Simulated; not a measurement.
# AlN (P6_3mc): Si_Al, q = +1, part 2 of 2

Aim: the structure, spin and electronic states of Si_Al in AlN (P6_3mc) with charge +1. The model is a cell of 72 host atoms with 1 Al taken out and 1 Si put in.

Plane-wave PAW DFT, r2SCAN; relaxation and single points of a defect supercell at fixed charge in a uniform background.

So far: Starting point; Geometry, r2SCAN.

## 2. Geometry, r2SCAN (continued)

Level of this step: plane-wave PAW DFT, r2SCAN; relaxation of all atoms of a defect supercell at fixed charge in a uniform background; PAW set soft_1.

Step by step:

| step | energy less that of the first step (eV) | largest force component (eV/Å) |
| --- | --- | --- |
| 1 | 0.0000 | 3.2024 |
| 2 | -1.9892 | 1.8257 |
| 3 | -2.8102 | 0.2706 |
| 4 | -2.8187 | 0.0341 |
| 5 | -2.8195 | 0.0067 |

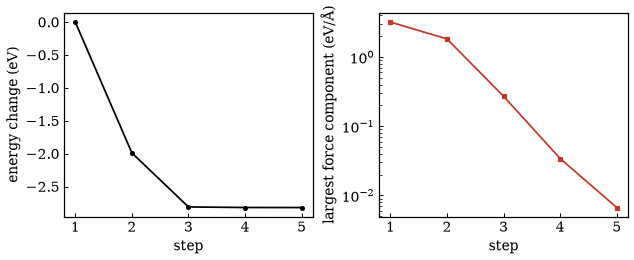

Energy and largest force along the relaxation.

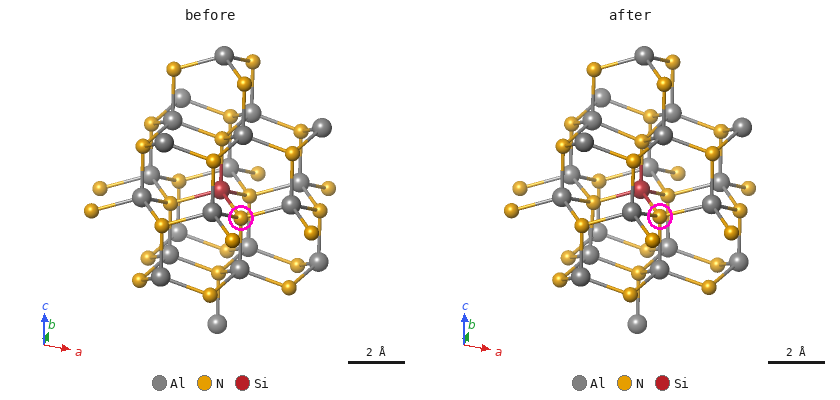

Before and after: the atoms that start within 5 Å of the centre. N35, which moves most, is ringed if it is among them.

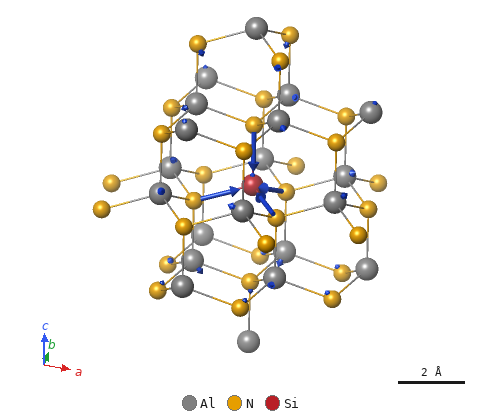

Displacements in the relaxation from the typed sites near the centre, exaggerated, the mean shift taken out; the longest in the cell stands for 0.11 Å.

The atoms that moved most (Å, from the sites as typed, ahead of the random displacement, the mean shift of all atoms taken out):

```
atom      dx      dy      dz  length
 N35  -0.093   0.054   0.031   0.112
 N43  -0.003  -0.105   0.031   0.109
 N11   0.089   0.055   0.031   0.109
 N40   0.003  -0.002  -0.109   0.109
 N39  -0.010   0.006  -0.018   0.021
Al41   0.000  -0.013  -0.016   0.021
 Al9   0.012   0.006  -0.016   0.021
Al33  -0.011   0.006  -0.016   0.020
```

The largest force component ends at 0.0067 eV/Å, within the tolerance of 0.02 eV/Å. The energy fell by 2.82 eV, counted from the randomly displaced start.

Neighbours of Si34 at the end:

```csv
atom,distance (Å)
N35,1.780
N40,1.781
N11,1.782
N43,1.782
Al13,3.063
Al45,3.063
Al37,3.064
Al41,3.082
Al9,3.082
Al33,3.082
N36,3.102
Al10,3.112
Al26,3.112
Al42,3.112
Al58,3.113
Al66,3.113
```

## 3. Single point on the relaxed structure

The relaxed structure is kept and the sampling changed to a 2×2×2 shifted mesh. This run also reports how far each state near the gap is spread.

The sampling is now a 2×2×2 shifted mesh.

File qp1.point/input.yaml:

```yaml
crystal:
  checkpoint: "../qp1.relax.run"
  host: checkpoint
total_charge: 1
basis:
  ecutwfc: 500
  xc_grid: 2
hamiltonian:
  xc: r2scan
  pseudopotentials: { kind: paw, paw: { folder: soft_1 } }
kpoints:
  mp_grid: { grid: [2, 2, 2], shift: [0.5, 0.5, 0.5] }
scf:
  occupations: { method: fermi_dirac, width: 0.01 }
  max_iter: 60
output:
  forces: true
  eigenvalues: true
  charged_corrections:
    epsilon: [4.49, 4.49, 4.72]
    static_epsilon: [8.15, 8.15, 9.65]
    defect_position: [0.444444, 0.555556, 0.499602]
  eigenstates: { localisation: true }
  populations: true
  band_densities: [{ bands: [v1, v1] }, { bands: [c1, c1] }]
  write_density: true
  write_potential: true
  volumetric_format: npy
  elf: true
checkpoint:
  read: "../qp1.relax.run"
  write: "../qp1.point.run"
  compress: false
  write_wavefunctions: false
  write_every: 100000
```

The run is started by

```
$ dft run input.yaml --threads 4 --pin off --max-ram 7536MiB --backend cpu --events-out ev --progress --plain --runs-dir out
```

Numbers of over 12 decimals in the logs are rounded to 6 here.

What it wrote:

```text
[...]
crystal.checkpoint: the structure is that of <dir>, a `relax` run, at its step 5: its result, under r2scan at a charge of 1 e; 72 atoms read, 0 with a starting moment; crystal.structure_sha256 for this input is
[...]
Crystal: 72 atoms, lattice volume = 748.907 Å³
Basis set: ecut = 500 eV, 18913 PW (Γ), exchange–correlation on 144×144×150 points (8 copies of the dense FFT grid, shifted against one another)
Bands: 216, of which v1, the nominal top of the filled ones, is band 144 counted from 1 (143 counted from 0)
Symmetry: 1 space group operations
[...]
k-points: 4 of 8 (time reversal used)
[...]
SCF iter   6: F=-33532.779044 eV  HF=-33532.779044 eV  |F-HF|=1.36e-8  |Δ(HF+E_count)|=   1.01e-7  Δρ=2.55e-6  dr2=3.49e-8  dr2_τ=4.31e-9  ethr=3.47e-11  ⟨swp⟩=11.0  Hψ=5371  notcnv=0
SCF 1 converged in 6 iterations: F = -33532.779044 eV  dr2 = 3.49e-8
[...]
SCF converged after 6 iterations
Free energy (F): -33532.779044 eV
[...]
Internal energy: -33532.779044 eV  (E = F + TS)
E sigma→0 (E₀):  -33532.779044 eV
Fermi energy:    9.582308 eV
[...]
--- Forces (eV/Å), atoms counted from 1 ---
  atom   1  Al     0.02911136    -0.01374056    -0.01907614
  atom   2  Al    -0.03171766     0.01885550    -0.02534389
  [... 6 atoms left out ...]
  atom   9  Al     0.03176315    -0.01526946    -0.02183435
  [... 1 atom left out ...]
  atom  11  N      0.05614686    -0.03104567     0.02928506
  [... 1 atom left out ...]
  atom  13  Al     0.02018136    -0.02101307    -0.02309937
  [... 20 atoms left out ...]
  atom  34  Si    -0.02798360     0.01680572    -0.01590736
  atom  35  N      0.00813833    -0.00400692     0.01818290
  [... 1 atom left out ...]
  atom  37  Al     0.03351287    -0.02031710    -0.02351281
  [... 2 atoms left out ...]
  atom  40  N     -0.03654521     0.02177398    -0.01410223
  atom  41  Al     0.02823951    -0.01803975    -0.02255249
  [... 1 atom left out ...]
  atom  43  N      0.05076344    -0.03412288     0.02885024
  [... 1 atom left out ...]
  atom  45  Al     0.02559600    -0.00873450    -0.02134512
  [... 27 atoms left out ...]
  max |Σ_I F_I| component: 2.98e-2 eV/Å
[...]
F Makov-Payne    = n/a  (the rows are of the electrons' constant alone; dft place-levels tells what screens the charge)
[...]
--- Band table (eV) ---
[...]
[... further k-points left out ...]
--- Löwdin populations: 72 sites ---
  site symbol       q [e]
     0     Al      1.8565
     1     Al      1.8568
  [... 6 atoms left out ...]
     8     Al      1.8584
  [... 1 atom left out ...]
    10      N      5.9878
  [... 1 atom left out ...]
    12     Al      1.8570
  [... 20 atoms left out ...]
    33     Si      2.6105
    34      N      5.9876
  [... 1 atom left out ...]
    36     Al      1.8571
  [... 2 atoms left out ...]
    39      N      5.9961
    40     Al      1.8584
  [... 1 atom left out ...]
    42      N      5.9878
  [... 1 atom left out ...]
    44     Al      1.8570
  [... 27 atoms left out ...]
  spilling = 0.008464 (of n_electrons = 288.000000)
--- Band densities, each state counted as filled ---
  window                                       electrons  max residual (eV)  cut levels
  bands: [v1, v1]                               2.000000             3.1e-9           0
  bands: [c1, c1]                               2.000000             2.4e-4           0
```

Run time: 84 s. Hardware: 4 threads of Arm Neoverse V1, shared host; peak memory 3.9 GiB; 5.5 min of CPU time.

Under r2SCAN at a 2×2×2 shifted mesh the largest force component on this structure is 0.06 eV/Å.

States next to the filling edge at the first k-point, on the run's own zero (eigenstates.tsv). The participation number counts the atoms that a state is spread over, of 72; bands count from 0.

```
spin  band  energy (eV)  occupation  participation  largest share on  share
both   138        6.376        2.00           39.0               N55   0.05
both   139        6.397        2.00           38.1               N39   0.06
both   140        6.532        2.00           40.5               N36   0.06
both   141        6.583        2.00           39.7               N23   0.05
both   142        6.626        2.00           36.7               N52   0.05
both   143        6.728        2.00           41.5               N51   0.04
both   144       12.786        0.00           60.7              Si34   0.04
both   145       12.845        0.00           62.1              Si34   0.04
both   146       12.986        0.00           63.7              Si34   0.03
both   147       13.107        0.00           62.5              Si34   0.04
both   148       13.144        0.00           65.2              Al10   0.02
```

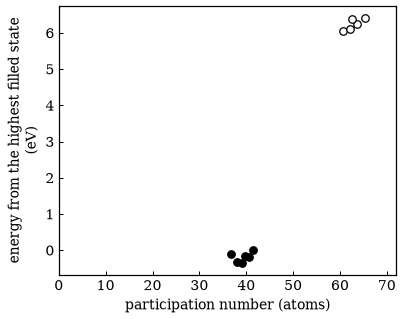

States next to the filling edge at the first k-point: energy against spread. Filled marks are occupied, open marks empty.

Under r2SCAN at the first k-point of a 2×2×2 shifted mesh, the highest filled state is spread over 42 of 72 atoms, and the lowest empty one, 6.06 eV above it, is spread over 61 of 72 atoms.

Löwdin populations of the atoms near the centre, and their excess over far atoms of the same element, which can also hold differences between inequivalent host sites (the log counts sites from 0):

```csv
atom,distance from the centre (Å),electrons,excess
Si34,0.01,2.610,-
N11,1.78,5.988,-0.073
N35,1.78,5.988,-0.073
N43,1.78,5.988,-0.073
N40,1.79,5.996,-0.064
Al13,3.07,1.857,-0.001
Al9,3.07,1.858,0.001
Al45,3.07,1.857,-0.001
```

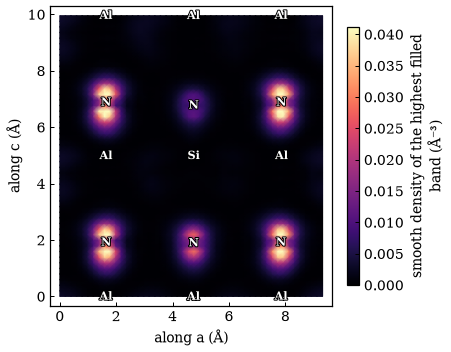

Smooth density of the highest filled band in the ac plane at fractional y = 0.556, through the centre, with atoms of Al and N and Si within 0.45 Å of it.

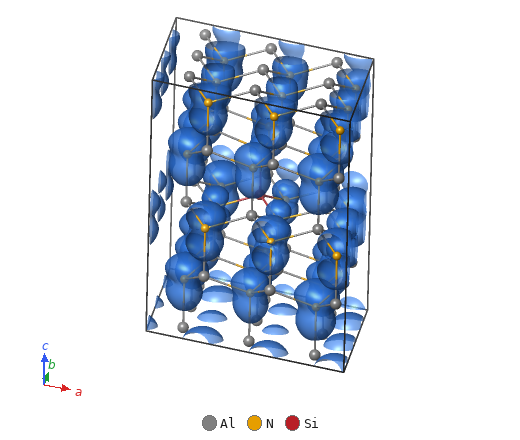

Surface of smooth density of the highest filled band = 0.0051 Å⁻³, which holds about 70 % of the integral of its size.

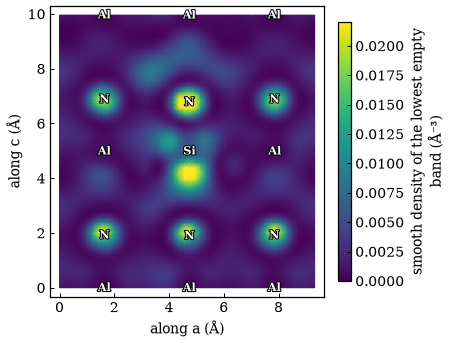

Smooth density of the lowest empty band in the ac plane at fractional y = 0.556, through the centre, with atoms of Al and N and Si within 0.45 Å of it.

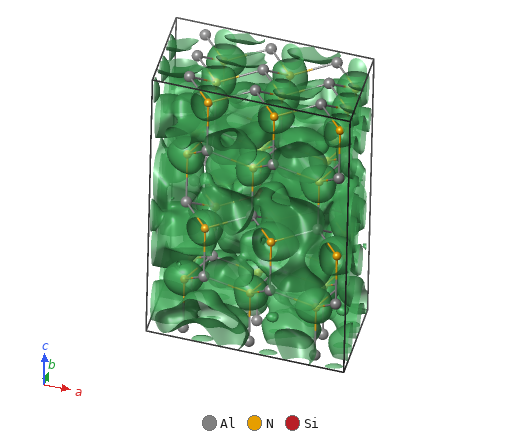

Surface of smooth density of the lowest empty band = 0.0024 Å⁻³, which holds about 70 % of the integral of its size.

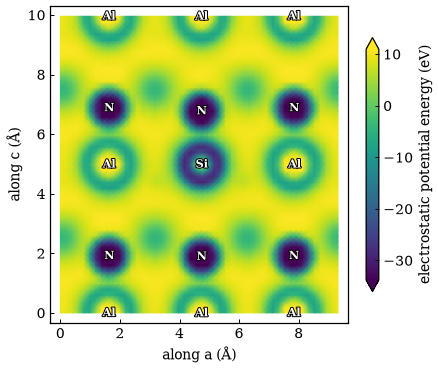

Electrostatic potential energy in the ac plane at fractional y = 0.556, through the centre, with atoms of Al and N and Si within 0.45 Å of it. With pseudopotentials it is smooth inside the atoms' cores, unlike the true potential.

From the caveats of place-levels on the r2SCAN run of this state at a 2×2×2 shifted mesh, each cut to its opening words:

- charge +1: it parts from the run at its places by a charge that spreads by about 3.1 Å along one vector (1.4 Å or more is wide), by its potential at epsilon [4.49, 4.49, [...]

## 4. Results

```json
{
  "charge": "+1",
  "total moment": "none, the run has no spin polarisation",
  "energy gained in the first finished relaxation of this state as set up": "2.82 eV, from the randomly displaced start",
  "largest displacement from the ideal sites": "0.11 Å",
  "neighbours of Si34": "N 1.78, N 1.78, N 1.78, N 1.78, Al 3.06, Al 3.06, Al 3.06, Al 3.08, Al 3.08, Al 3.08, N 3.10, Al 3.11, Al 3.11, Al 3.11 Å",
  "move of Si34 off its site": "0.01 Å",
  "highest filled state at the first k-point": "spread over 42 of 72 atoms",
  "lowest empty state at the first k-point": "6.06 eV above it, spread over 61 of 72 atoms"
}
```

At charge +1 the cell relaxes by 2.82 eV from its start (a figure that depends in part on that start) in its first finished relaxation; after the last one (r2SCAN) atoms stand up to 0.11 Å from the ideal sites; at the first k-point the highest filled state is spread over 42 of 72 atoms and the lowest empty one lies 6.06 eV above it. place-levels (r2SCAN) holds charge +1 at 0 μB, and puts (+1/0) at 5.05 eV (no change of the lowest state) above the valence top, with a gap of 4.88 eV. The energy fell by 2.819 eV from the randomly displaced start; against the sites as typed, N35 ends farthest off, by 0.11 Å, once the mean shift is taken out. Against a neutral run at the same places, place-levels reads the difference in charge as wide (3.13 Å where it is widest against the cell, wide from 1.40 Å); the carrier so read can be that of either run. Limits: r2SCAN makes the gap too small and tends to spread out bound carriers.

[Logs are printed without paths, hosts, clocks, repeated set-up lines and the standing remarks that a program may print on its own settings, such as how far it seeks lower states.]

[Hosts, paths, dates, database ids (printed as entryN), source tags and the programs' standing remarks are cut or masked in the printed files.]

[A defect's name tells the site on which it was built; relaxed atoms can leave that site.]

[For some hosts the program warned that the k-mesh of the response run may be too coarse for force constants and the static dielectric constant; such warnings are not shown here.]
